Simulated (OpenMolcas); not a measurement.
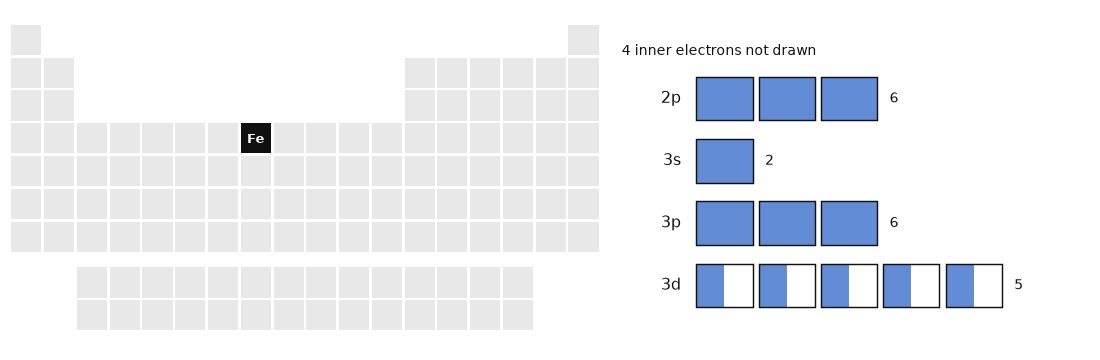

Fig. 1: Left, the place of iron in the periodic table; right, the outer shells of the leading configuration of the lowest level: a box for each of the 2l + 1 orbitals, shaded by the share of the shell that is filled, with the electron count at the right.

Fe³⁺: multiconfigurational calculation

System: Fe³⁺, among 6 point charges of −1.3 e at 1.69 Å, octahedron (Oh), whose field is part of the energies.
Method: state-averaged SS-CASPT2, IPEA shift 0.25, imaginary shift 0.1 hartree, closed shells 3s 3p correlated, active space 5 electrons in the shell 3d, basis ANO-RCC-VTZP, DKH2 scalar Hamiltonian, spin-orbit coupling by RASSI with atomic mean-field integrals (OpenMolcas).

### The input
```
&GATEWAY
Coord
1

Fe 0.0 0.0 0.0
Basis=ANO-RCC-VTZP
Group=XYZ
NoMove
AngMom=0.0 0.0 0.0
AMFI
XField
3 Angstrom 0
1.690000 0.000000 0.000000 -1.300000
0.000000 1.690000 0.000000 -1.300000
0.000000 0.000000 1.690000 -1.300000
&SEWARD
&RASSCF
FileOrb=start.orb
Symmetry=1
Spin=6
nActEl=5 0 0
Inactive=3 6
Ras2=5 0
CIRoot=1 1 1
SDav=1
CIMx=300
Iter=120 100
PrWF=0.3
OrbListing=Nothing
MaxOrb=0
>>> COPY $Project.JobIph JOB001
&RASSCF
FileOrb=start.orb
Symmetry=1
Spin=4
nActEl=5 0 0
Inactive=3 6
Ras2=5 0
CIRoot=24 24 1
SDav=24
CIMx=300
Iter=120 100
PrWF=0.3
OrbListing=Nothing
MaxOrb=0
>>> COPY $Project.JobIph JOB002
&RASSCF
FileOrb=start.orb
Symmetry=1
Spin=2
nActEl=5 0 0
Inactive=3 6
Ras2=5 0
CIRoot=75 75 1
SDav=75
CIMx=300
Iter=120 100
PrWF=0.3
OrbListing=Nothing
MaxOrb=0
>>> COPY $Project.JobIph JOB003
&RASSI
NrOfJobIphs=3 1 24 75
1
1 2 3 4 5 6 7 8 9 10 11 12 13 14 15 16 17 18 19 20 21 22 23 24
1 2 3 4 5 6 7 8 9 10 11 12 13 14 15 16 17 18 19 20 21 22 23 24 25 26 27
28 29 30 31 32 33 34 35 36 37 38 39 40 41 42 43 44 45 46 47 48 49 50 51
52 53 54 55 56 57 58 59 60 61 62 63 64 65 66 67 68 69 70 71 72 73 74 75
IphNames
JOB001
JOB002
JOB003
EJob
SpinOrbit
DIPRint=1.0
SOCoupling=1000.0
Subsets=2
Property=9
'ANGMOM' 1 'ANGMOM' 2 'ANGMOM' 3 'MLTPL  1' 1 'MLTPL  1' 2 'MLTPL  1' 3
'AMFI' 1 'AMFI' 2 'AMFI' 3
SOProperty=3
'ANGMOM' 1 'ANGMOM' 2 'ANGMOM' 3
>>> COPY JOB001 $Project.JobIph
&CASPT2
Multistate=1 1
Frozen=2 3
IPEA=0.25
Imaginary=0.1
MaxIter=60
WThr=0.0 0.3 0.05
PrWF=0.5
NoMix
>>> COPY JOB002 $Project.JobIph
&CASPT2
Multistate=24 1 2 3 4 5 6 7 8 9 10 11 12 13 14 15 16 17 18 19 20 21 22
23 24
NoMult
Frozen=2 3
IPEA=0.25
Imaginary=0.1
MaxIter=60
WThr=0.0 0.3 0.05
PrWF=0.5
NoMix
>>> COPY JOB003 $Project.JobIph
&CASPT2
Multistate=75 1 2 3 4 5 6 7 8 9 10 11 12 13 14 15 16 17 18 19 20 21 22
23 24 25 26 27 28 29 30 31 32 33 34 35 36 37 38 39 40 41 42 43 44 45 46
47 48 49 50 51 52 53 54 55 56 57 58 59 60 61 62 63 64 65 66 67 68 69 70
71 72 73 74 75
NoMult
Frozen=2 3
IPEA=0.25
Imaginary=0.1
MaxIter=60
WThr=0.0 0.3 0.05
PrWF=0.5
NoMix
```

The file start.orb holds starting orbitals from an earlier step. A driver script formed the levels outside the program, from RASSI's spin-orbit matrix and the CASPT2 energies (for multi-state variants, the effective Hamiltonian), averaged over the components of each term or state. The log and the time are those of the CASPT2 step.

Hardware: 1 thread of Arm Neoverse V1, 24 GiB of memory available, shared host.

Launched with:
```bash
OMP_NUM_THREADS=1 MOLCAS_MEM=1689 MOLCAS_PROJECT=a pymolcas a.inp > a.log  # once for each step of the input, in one work folder
```

### Output (extracts)
```
--- CASPT2 ---
Orbital specifications:
      -----------------------

      Symmetry species                           1   2
                                                ag  au
      Frozen orbitals                            2   3
      Inactive orbitals                          1   3
      Active orbitals                            5   0
      Secondary orbitals                        22  23
      Deleted orbitals                           0   0
      Number of basis functions                 30  29
Type of calculation                        SS-CASPT2
      Fock operator                              state-specific
      IPEA shift                                 0.25
      Real shift                                 0.00
      Imaginary shift                            0.10
      The input orbitals will be transformed to quasi-canonical
Reference energy:       -1276.8179178304
      E2 (Non-variational):      -0.3747810194
      Shift correction:          -0.0000682190
      E2 (Variational):          -0.3748492384
      Total energy:           -1277.1927670687
      Residual norm:              0.0000000697
      Reference weight:           0.95734
      Contributions to the CASPT2 correlation energy
      Active & Virtual Only:         -0.0733255590
      One Inactive Excited:          -0.1975037798
      Two Inactive Excited:          -0.1039516806
::    CASPT2 Root  1     Total energy:  -1277.19276707
--- CASPT2 ---
Orbital specifications:
      -----------------------

      Symmetry species                           1   2
                                                ag  au
      Frozen orbitals                            2   3
      Inactive orbitals                          1   3
      Active orbitals                            5   0
      Secondary orbitals                        22  23
      Deleted orbitals                           0   0
      Number of basis functions                 30  29
Type of calculation                        SS-CASPT2
      Fock operator                              state-specific
      IPEA shift                                 0.25
      Real shift                                 0.00
      Imaginary shift                            0.10
      The input orbitals will be transformed to quasi-canonical
Reference energy:       -1276.6585226679
      E2 (Non-variational):      -0.3899809194
      Shift correction:          -0.0000883844
      E2 (Variational):          -0.3900693038
      Total energy:           -1277.0485919717
      Residual norm:              0.0000001880
      Reference weight:           0.95460
      Contributions to the CASPT2 correlation energy
      Active & Virtual Only:         -0.0833877382
      One Inactive Excited:          -0.2000952580
      Two Inactive Excited:          -0.1064979232
Reference energy:       -1276.6585226679
      E2 (Non-variational):      -0.3900890489
      Shift correction:          -0.0000884988
      E2 (Variational):          -0.3901775477
      Total energy:           -1277.0487002156
      Residual norm:              0.0000001877
      Reference weight:           0.95456
      Contributions to the CASPT2 correlation energy
      Active & Virtual Only:         -0.0834334565
      One Inactive Excited:          -0.2001425149
      Two Inactive Excited:          -0.1065130774
::    CASPT2 Root  1     Total energy:  -1277.04859197
::    CASPT2 Root  2     Total energy:  -1277.04870022
::    CASPT2 Root  3     Total energy:  -1277.04869999
::    CASPT2 Root  4     Total energy:  -1277.04381410
::    CASPT2 Root  5     Total energy:  -1277.04383113
::    CASPT2 Root  6     Total energy:  -1277.04382676
::    CASPT2 Root  7     Total energy:  -1277.04086750
::    CASPT2 Root  8     Total energy:  -1277.04097209
::    CASPT2 Root  9     Total energy:  -1277.03940489
::    CASPT2 Root 10     Total energy:  -1277.00657871
::    CASPT2 Root 11     Total energy:  -1277.00630231
::    CASPT2 Root 12     Total energy:  -1277.00672027
::    CASPT2 Root 13     Total energy:  -1277.01439538
::    CASPT2 Root 14     Total energy:  -1277.01439144
::    CASPT2 Root 15     Total energy:  -1277.01438972
::    CASPT2 Root 16     Total energy:  -1277.00967265
::    CASPT2 Root 17     Total energy:  -1277.00975158
::    CASPT2 Root 18     Total energy:  -1276.94467966
::    CASPT2 Root 19     Total energy:  -1276.94467908
::    CASPT2 Root 20     Total energy:  -1276.94467719
::    CASPT2 Root 21     Total energy:  -1276.94060027
::    CASPT2 Root 22     Total energy:  -1276.93540439
::    CASPT2 Root 23     Total energy:  -1276.93539494
::    CASPT2 Root 24     Total energy:  -1276.93541034
--- CASPT2 ---
Orbital specifications:
      -----------------------

      Symmetry species                           1   2
                                                ag  au
      Frozen orbitals                            2   3
      Inactive orbitals                          1   3
      Active orbitals                            5   0
      Secondary orbitals                        22  23
      Deleted orbitals                           0   0
      Number of basis functions                 30  29
Type of calculation                        SS-CASPT2
      Fock operator                              state-specific
      IPEA shift                                 0.25
      Real shift                                 0.00
      Imaginary shift                            0.10
      The input orbitals will be transformed to quasi-canonical
Reference energy:       -1276.5908158997
      E2 (Non-variational):      -0.3927801376
      Shift correction:          -0.0001107367
      E2 (Variational):          -0.3928908743
      Total energy:           -1276.9837067740
      Residual norm:              0.0000005620
      Reference weight:           0.95387
      Contributions to the CASPT2 correlation energy
      Active & Virtual Only:         -0.0843002364
      One Inactive Excited:          -0.2069174543
      Two Inactive Excited:          -0.1015624470
Reference energy:       -1276.5908158997
      E2 (Non-variational):      -0.3929816247
      Shift correction:          -0.0001087374
      E2 (Variational):          -0.3930903620
      Total energy:           -1276.9839062617
      Residual norm:              0.0000005867
      Reference weight:           0.95383
      Contributions to the CASPT2 correlation energy
      Active & Virtual Only:         -0.0843833295
      One Inactive Excited:          -0.2070101997
      Two Inactive Excited:          -0.1015880954
::    CASPT2 Root  1     Total energy:  -1276.98370677
::    CASPT2 Root  2     Total energy:  -1276.98390626
::    CASPT2 Root  3     Total energy:  -1276.98397403
::    CASPT2 Root  4     Total energy:  -1276.98058497
::    CASPT2 Root  5     Total energy:  -1276.97796465
::    CASPT2 Root  6     Total energy:  -1276.97797107
::    CASPT2 Root  7     Total energy:  -1276.97713251
::    CASPT2 Root  8     Total energy:  -1276.97716692
::    CASPT2 Root  9     Total energy:  -1276.97741581
::    CASPT2 Root 10     Total energy:  -1276.97715678
::    CASPT2 Root 11     Total energy:  -1276.97384579
::    CASPT2 Root 12     Total energy:  -1276.97381677
::    CASPT2 Root 13     Total energy:  -1276.97032758
::    CASPT2 Root 14     Total energy:  -1276.96456481
::    CASPT2 Root 15     Total energy:  -1276.96476919
::    CASPT2 Root 16     Total energy:  -1276.96448803
::    CASPT2 Root 17     Total energy:  -1276.95881080
::    CASPT2 Root 18     Total energy:  -1276.95882736
::    CASPT2 Root 19     Total energy:  -1276.95074504
::    CASPT2 Root 20     Total energy:  -1276.95048693
::    CASPT2 Root 21     Total energy:  -1276.95074469
::    CASPT2 Root 22     Total energy:  -1276.93747602
::    CASPT2 Root 23     Total energy:  -1276.94107575
::    CASPT2 Root 24     Total energy:  -1276.94119349
::    CASPT2 Root 25     Total energy:  -1276.94116583
::    CASPT2 Root 26     Total energy:  -1276.92925106
::    CASPT2 Root 27     Total energy:  -1276.92924971
::    CASPT2 Root 28     Total energy:  -1276.92932708
::    CASPT2 Root 29     Total energy:  -1276.92655510
::    CASPT2 Root 30     Total energy:  -1276.92655975
```

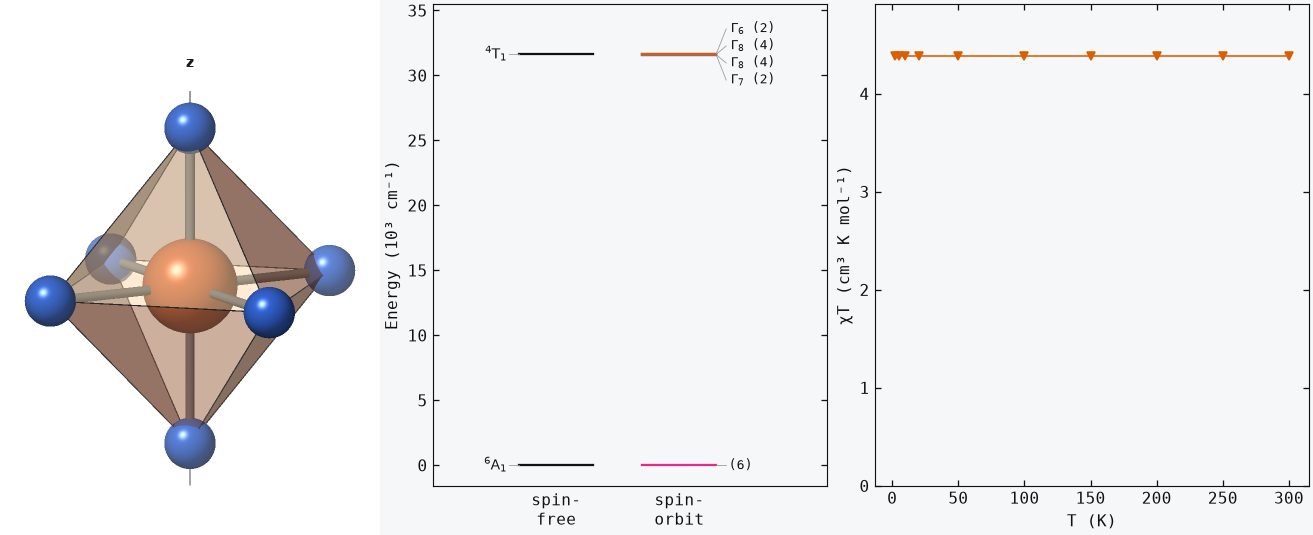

Fig. 2: Fe³⁺ (3d⁵) among 6 point charges of −1.3 e at 1.69 Å, arranged as: octahedron (Oh), with its levels and susceptibility. Labels give the representation in O, Td, D4 or D3 as the site allows (double group for half-integer spin) where it could be assigned and, in brackets, the degeneracy; spin-free states, where drawn, share the zero of the spin-orbit levels. Powder susceptibility by Van Vleck's formula. The ground level is 6-fold degenerate, 100 % from states of spin multiplicity 6. The next level lies at 31,600 cm⁻¹ (Γ₇). The lowest spin-free state is ⁶A₁, from the free-ion S term. χT is 4.39 cm³ K mol⁻¹ at 2 K and 4.39 at 300 K, an effective moment of 5.92 μB.

### Key numbers

| quantity | value |
| --- | --- |
| outcome | converged |
| energy of the lowest spin-free term | −1277.19277 hartree |
| energy of the lowest spin-orbit level | −1277.19291 hartree |
| CASPT2 correlation energy | −0.3748 hartree |
| largest spread among components of a term | 184.0 cm⁻¹ |
| lowest reference weight | 0.944 |
| wall time | 15 s |
| peak memory | 0.35 GiB |

### Remarks

The components of ²T1, which symmetry makes degenerate, are split by 184 cm⁻¹ in CASPT2, and those of 10 more by over 50 cm⁻¹. This is an artefact; the levels of such states rest on averages and are uncertain by about as much. Caveats: point charges lack covalency, field too small at true ligand charges; small active space favours high spin, ground spin may be wrong.
